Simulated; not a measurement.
# Charge state +1 of Cd_Al in AlN (F-43m), part 2 of 2

Aim: the structure, spin and electronic states of Cd_Al in AlN (F-43m) with charge +1. The model is a cell of 54 host atoms with 1 Al taken out and 1 Cd put in.

Plane-wave PAW DFT, r2SCAN; relaxation and single points of a defect supercell at fixed charge in a uniform background.

So far: The starting structure; Relaxing the atoms, r2SCAN.

**2. Relaxing the atoms, r2SCAN (continued)**

Level of this step: plane-wave PAW DFT, r2SCAN; relaxation of all atoms of a defect supercell at fixed charge in a uniform background; PAW set soft_1.

Relaxation path:

| step | energy less that of the first step (eV) | largest force component (eV/Å) |
| --- | --- | --- |
| 1 | 0.0000 | 5.5833 |
| 2 | -3.5446 | 1.7584 |
| 3 | -4.3859 | 0.3946 |
| 4 | -4.2812 | 0.7605 |
| 5 | -4.4167 | 0.0440 |
| 6 | -4.4175 | 0.0193 |

Relaxation step 4 was tried and not accepted.

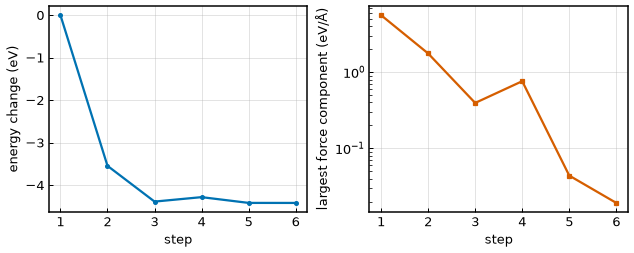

Energy and largest force along the relaxation.

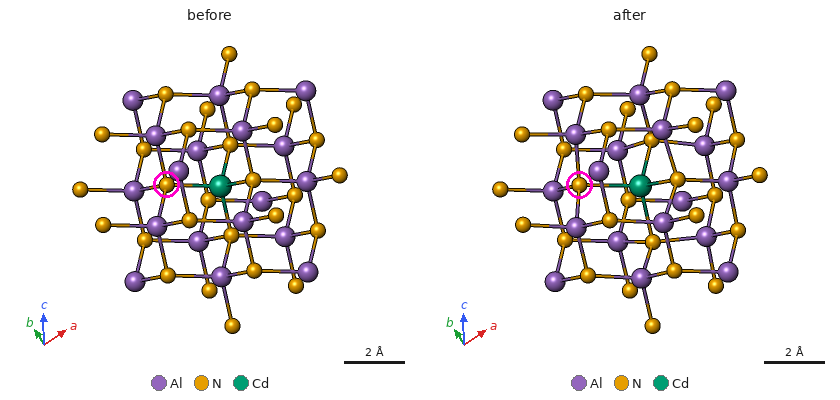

Before and after: the atoms that start within 5 Å of the centre. N18, which moves most, is ringed if it is among them.

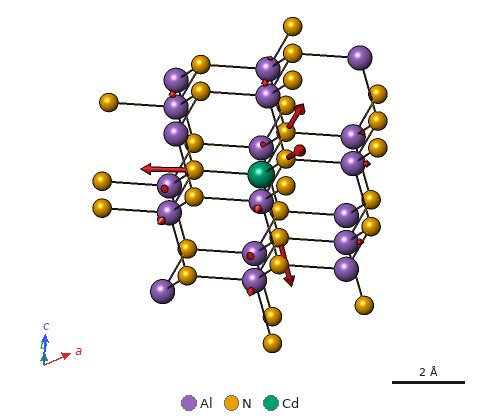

Displacements in the relaxation from the typed sites near the centre, exaggerated, the mean shift taken out; the longest in the cell stands for 0.27 Å.

The atoms that moved most (Å, from the sites as typed, ahead of the random displacement, the mean shift of all atoms taken out):

```csv
atom,dx,dy,dz,length
N18,0.140,-0.162,-0.162,0.268
N30,-0.153,0.140,-0.156,0.259
N34,-0.152,-0.154,0.139,0.257
N36,0.125,0.129,0.130,0.222
Al17,-0.025,-0.041,-0.041,0.063
Al29,-0.038,-0.022,-0.038,0.058
Al33,-0.038,-0.037,-0.021,0.057
Al13,0.028,0.028,-0.026,0.048
```

The largest force component ends at 0.0193 eV/Å, within the tolerance of 0.02 eV/Å. The energy fell by 4.42 eV, counted from the randomly displaced start.

Neighbours of Cd35 at the end:

```csv
atom,distance (Å)
N36,2.104
N34,2.156
N30,2.156
N18,2.158
Al31,3.105
Al23,3.106
Al53,3.111
Al13,3.123
Al5,3.123
Al25,3.127
Al21,3.129
Al47,3.129
Al51,3.130
Al17,3.152
Al29,3.153
Al33,3.153
```

**3. Single point on the relaxed structure**

Defect states can disperse in a cell of this size, so the energy is taken again at a 2×2×2 shifted mesh, on the relaxed structure. This run also reports how far each state near the gap is spread.

The sampling is now a 2×2×2 shifted mesh.

The input, qp1.point/input.yaml:

```yaml
crystal:
  checkpoint: "../qp1.relax_smeared.run"
  host: checkpoint
total_charge: 1
basis:
  ecutwfc: 500
  xc_grid: 2
hamiltonian:
  xc: r2scan
  pseudopotentials: { kind: paw, paw: { folder: soft_1 } }
kpoints:
  mp_grid: { grid: [2, 2, 2], shift: [0.5, 0.5, 0.5] }
scf:
  occupations: { method: fermi_dirac, width: 0.01 }
  max_iter: 100
output:
  forces: true
  eigenvalues: true
  charged_corrections:
    epsilon: 4.64
    static_epsilon: 8.51
    defect_position: [0.333333, 0.666667, 0.666667]
  eigenstates: { localisation: true }
  populations: true
  band_densities: [{ bands: [v1, v1] }, { bands: [c1, c1] }]
  write_density: true
  write_potential: true
  volumetric_format: npy
checkpoint:
  read: "../qp1.relax_smeared.run"
  write: "../qp1.point.run"
  compress: false
  write_wavefunctions: false
  write_every: 100000
```

Started as:

```
$ dft run input.yaml --threads 4 --pin off --max-ram 7536MiB --backend cpu --events-out ev --progress --plain --runs-dir out
```

Numbers of over 12 decimals in the logs are rounded to 6 here.

Output:

```text
[...]
crystal.checkpoint: the structure is that of <dir>, a `relax` run, at its step 6: its result, under r2scan at a charge of 1 e; 54 atoms read, 0 with a starting moment; crystal.structure_sha256 for this input is
[...]
Crystal: 54 atoms, lattice volume = 563.102 Å³
Basis set: ecut = 500 eV, 14331 PW (Γ), exchange–correlation on 144×144×144 points (8 copies of the dense FFT grid, shifted against one another)
Bands: 170, of which v1, the nominal top of the filled ones, is band 116 counted from 1 (115 counted from 0)
Symmetry: 1 space group operations
[...]
k-points: 4 of 8 (time reversal used)
[...]
Stability of the state it starts from, as read at its close in the unpolarized treatment: not read negative (Ritz values of 1 − χ₀K, real part plus size of imaginary part, from 1.0 to 1.4, by its mixing steps under no symmetry)
[...]
SCF iter  15: F=-32796.542554 eV  HF=-32796.542554 eV  |F-HF|=4.74e-9  |Δ(HF+E_count)|=   1.74e-9  Δρ=8.91e-7  dr2=6.51e-9  dr2_τ=5.91e-10  ethr=4.31e-11  ⟨swp⟩=6.0  Hψ=2758  notcnv=0
SCF 1 converged in 15 iterations: F = -32796.542554 eV  dr2 = 6.51e-9
[...]
SCF converged after 15 iterations
Free energy (F): -32796.542554 eV
[...]
Internal energy: -32796.525209 eV  (E = F + TS)
E sigma→0 (E₀):  -32796.533882 eV
Entropy (-TS):   -0.017345 eV (-0.321 meV/atom)
Fermi energy:    7.298849 eV
[...]
--- Forces (eV/Å), atoms counted from 1 ---
  atom   1  Al     0.04699746     0.03797029     0.04050987
  atom   2  N     -0.05903629    -0.04595881    -0.04889605
  [... 15 atoms left out ...]
  atom  18  N      0.04096768     0.12204427     0.11828350
  [... 2 atoms left out ...]
  atom  21  Al    -0.04131580     0.02023463     0.00641309
  [... 1 atom left out ...]
  atom  23  Al     0.10973873    -0.15842777     0.09876839
  [... 6 atoms left out ...]
  atom  30  N      0.10328476     0.04683037     0.09040968
  atom  31  Al     0.10387754     0.09874730    -0.16423940
  [... 2 atoms left out ...]
  atom  34  N      0.09479325     0.08757676     0.04693339
  atom  35  Cd    -0.16068826    -0.16470846    -0.16289978
  atom  36  N      0.02735955     0.02222590     0.02266041
  [... 14 atoms left out ...]
  atom  51  Al     0.01205793    -0.06087573     0.01851082
  [... 1 atom left out ...]
  atom  53  Al    -0.16151273     0.11001026     0.11036718
  [... 1 atom left out ...]
  max |Σ_I F_I| component: 1.12e-2 eV/Å
--- Charged-cell corrections in eV (Makov–Payne, q = +1.000 e, ε = 4.640 of the electrons, 8.510 with the ions) ---
[...]
E_corr1          = +0.542727  (monopole, q²α_M/2εL)
  F Makov-Payne    = n/a  (the rows are of the electrons' constant alone; dft place-levels tells what screens the charge)
[...]
--- Band table (eV) ---
[...]
[... further k-points left out ...]
--- Löwdin populations: 54 sites ---
  site symbol       q [e]
     0     Al      1.8748
     1      N      6.0373
  [... 15 atoms left out ...]
    17      N      5.9723
  [... 2 atoms left out ...]
    20     Al      1.9037
  [... 1 atom left out ...]
    22     Al      1.9019
  [... 6 atoms left out ...]
    29      N      5.9751
    30     Al      1.9020
  [... 2 atoms left out ...]
    33      N      5.9759
    34     Cd     18.4091
    35      N      6.0761
  [... 14 atoms left out ...]
    50     Al      1.9040
  [... 1 atom left out ...]
    52     Al      1.9013
  [... 1 atom left out ...]
  spilling = 0.007745 (of n_electrons = 232.000000)
--- Band densities, each state counted as filled ---
  window                                       electrons  max residual (eV)  cut levels
  bands: [v1, v1]                               2.000000             3.5e-6           0
  bands: [c1, c1]                               2.000000             4.7e-6           0
```

Wall time 60 s (4 threads of Arm Neoverse V1, shared host); peak memory 2.6 GiB.

Reading the cycles: dr2 is the Hartree energy of the density residual (eV), the measure of convergence; HF is the Harris–Foulkes estimate of the energy, which meets the free energy F at convergence.

Under r2SCAN at a 2×2×2 shifted mesh the largest force component on this structure is 0.16 eV/Å, so it isn't at rest in these settings.

States next to the filling edge at the first k-point, on the run's own zero (eigenstates.tsv). The participation number counts the atoms that a state is spread over, of 54; bands count from 0.

| spin | band | energy (eV) | occupation | participation | largest share on | share |
| --- | --- | --- | --- | --- | --- | --- |
| both | 109 | 6.632 | 2.00 | 29.2 | N14 | 0.05 |
| both | 110 | 6.703 | 2.00 | 29.6 | N28 | 0.07 |
| both | 111 | 6.703 | 2.00 | 29.4 | N12 | 0.06 |
| both | 112 | 6.901 | 2.00 | 24.8 | N10 | 0.07 |
| both | 113 | 6.902 | 2.00 | 24.8 | N10 | 0.07 |
| both | 114 | 7.111 | 2.00 | 6.0 | N36 | 0.36 |
| both | 115 | 7.368 | 0.00 | 7.4 | N34 | 0.25 |
| both | 116 | 7.372 | 0.00 | 7.4 | N18 | 0.30 |
| both | 117 | 12.040 | 0.00 | 37.8 | Cd35 | 0.08 |
| both | 118 | 12.276 | 0.00 | 49.9 | N10 | 0.03 |
| both | 119 | 12.313 | 0.00 | 48.5 | Al9 | 0.03 |

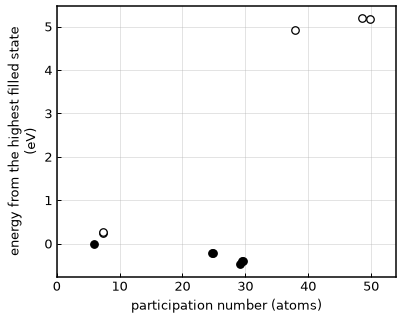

States next to the filling edge at the first k-point: energy against spread. Filled marks are occupied, open marks empty.

Valence electrons by atom (Löwdin), nearest atoms first, with the excess over far atoms of the same element, which can also hold differences between inequivalent host sites (the log counts sites from 0):

```csv
atom,distance from the centre (Å),electrons,excess
Cd35,0.01,18.409,-
N36,2.11,6.076,0.048
N34,2.15,5.976,-0.052
N30,2.15,5.975,-0.053
N18,2.16,5.972,-0.056
Al23,3.11,1.902,0.029
Al53,3.11,1.901,0.029
Al31,3.11,1.902,0.030
```

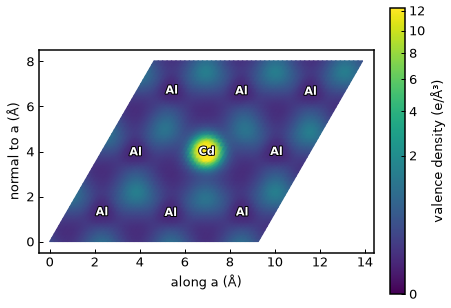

Valence density in the ac plane at fractional y = 0.667, through the centre, with atoms of Al and Cd within 0.45 Å of it. It is the smooth field of the valence electrons, not physical close to the nuclei. The colour scale is stretched toward low values.

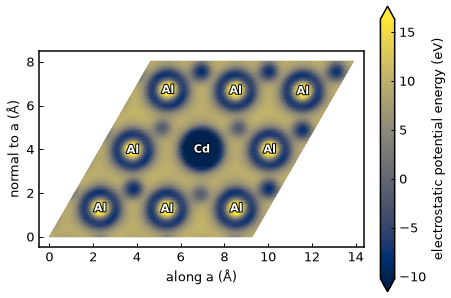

Electrostatic potential energy in the ac plane at fractional y = 0.667, through the centre, with atoms of Al and Cd within 0.45 Å of it. With pseudopotentials it is smooth inside the atoms' cores, unlike the true potential.

From the caveats of place-levels on the r2SCAN run of this state at a 2×2×2 shifted mesh, each cut to its opening words:

- charge +1: it parts from the run at its places by a charge that spreads by about 1.4 Å along one vector (1.3 Å or more is wide), by its potential at epsilon 4.64, taken [...]
- charge +1: its alignment with the host at atomic sites is doubtful: the mean over the far sites moves by -0.1124 eV from their farther parts to their nearer, more than [...]

**4. What came out**

* charge: +1
* total moment: none, the run has no spin polarisation
* energy over the lowest state of this charge, uncorrected: 0.24 eV
* energy gained in the first finished relaxation of this state as set up: 4.42 eV, from the randomly displaced start
* largest displacement from the ideal sites: 0.27 Å
* neighbours of Cd35: N 2.10, N 2.16, N 2.16, N 2.16, Al 3.10, Al 3.11, Al 3.11, Al 3.12, Al 3.12, Al 3.13, Al 3.13, Al 3.13, Al 3.13, Al 3.15 Å
* correction by place-levels, image charge and alignment (r2SCAN): 0.56 eV
* move of Cd35 off its site: 0.01 Å
* states at the filling edge: filled in part

What this shows: At charge +1 the cell relaxes by 4.42 eV from its start (a figure that depends in part on that start) in its first finished relaxation; after the last one (r2SCAN) atoms stand up to 0.27 Å from the ideal sites. place-levels (r2SCAN) holds charge +1 at 2 μB (lowest) and 0 μB (0.22 eV over the lowest), and puts (+1/0) at 0.30 eV above the valence top, with a gap of 3.92 eV. Another run of this charge, with another spin or start, lies 0.24 eV lower under r2SCAN at a 2×2×2 shifted mesh, so this is not the ground state. The energy fell by 4.418 eV from the randomly displaced start; against the sites as typed, N18 ends farthest off, by 0.27 Å, once the mean shift is taken out. Under r2SCAN at a 2×2×2 shifted mesh, some levels at the filling edge are filled in part, under a smearing of 0.01 eV. Fixed occupations did not converge here, and a width of 0.01 eV did. Limits: r2SCAN makes the gap too small and tends to spread out bound carriers; spin–orbit coupling, which can matter with heavy atoms, is left out; force components of up to 0.16 eV/Å remain in a run at the final settings.

[Logs are printed without paths, hosts, clocks, repeated set-up lines and the standing remarks that a program may print on its own settings, such as how far it seeks lower states.]

[Hosts, paths, dates, database ids (printed as entryN), source tags and the programs' standing remarks are cut or masked in the printed files.]

[A defect's name tells the site on which it was built; relaxed atoms can leave that site.]

[For some hosts the program warned that the k-mesh of the response run may be too coarse for force constants and the static dielectric constant; such warnings are not shown here.]
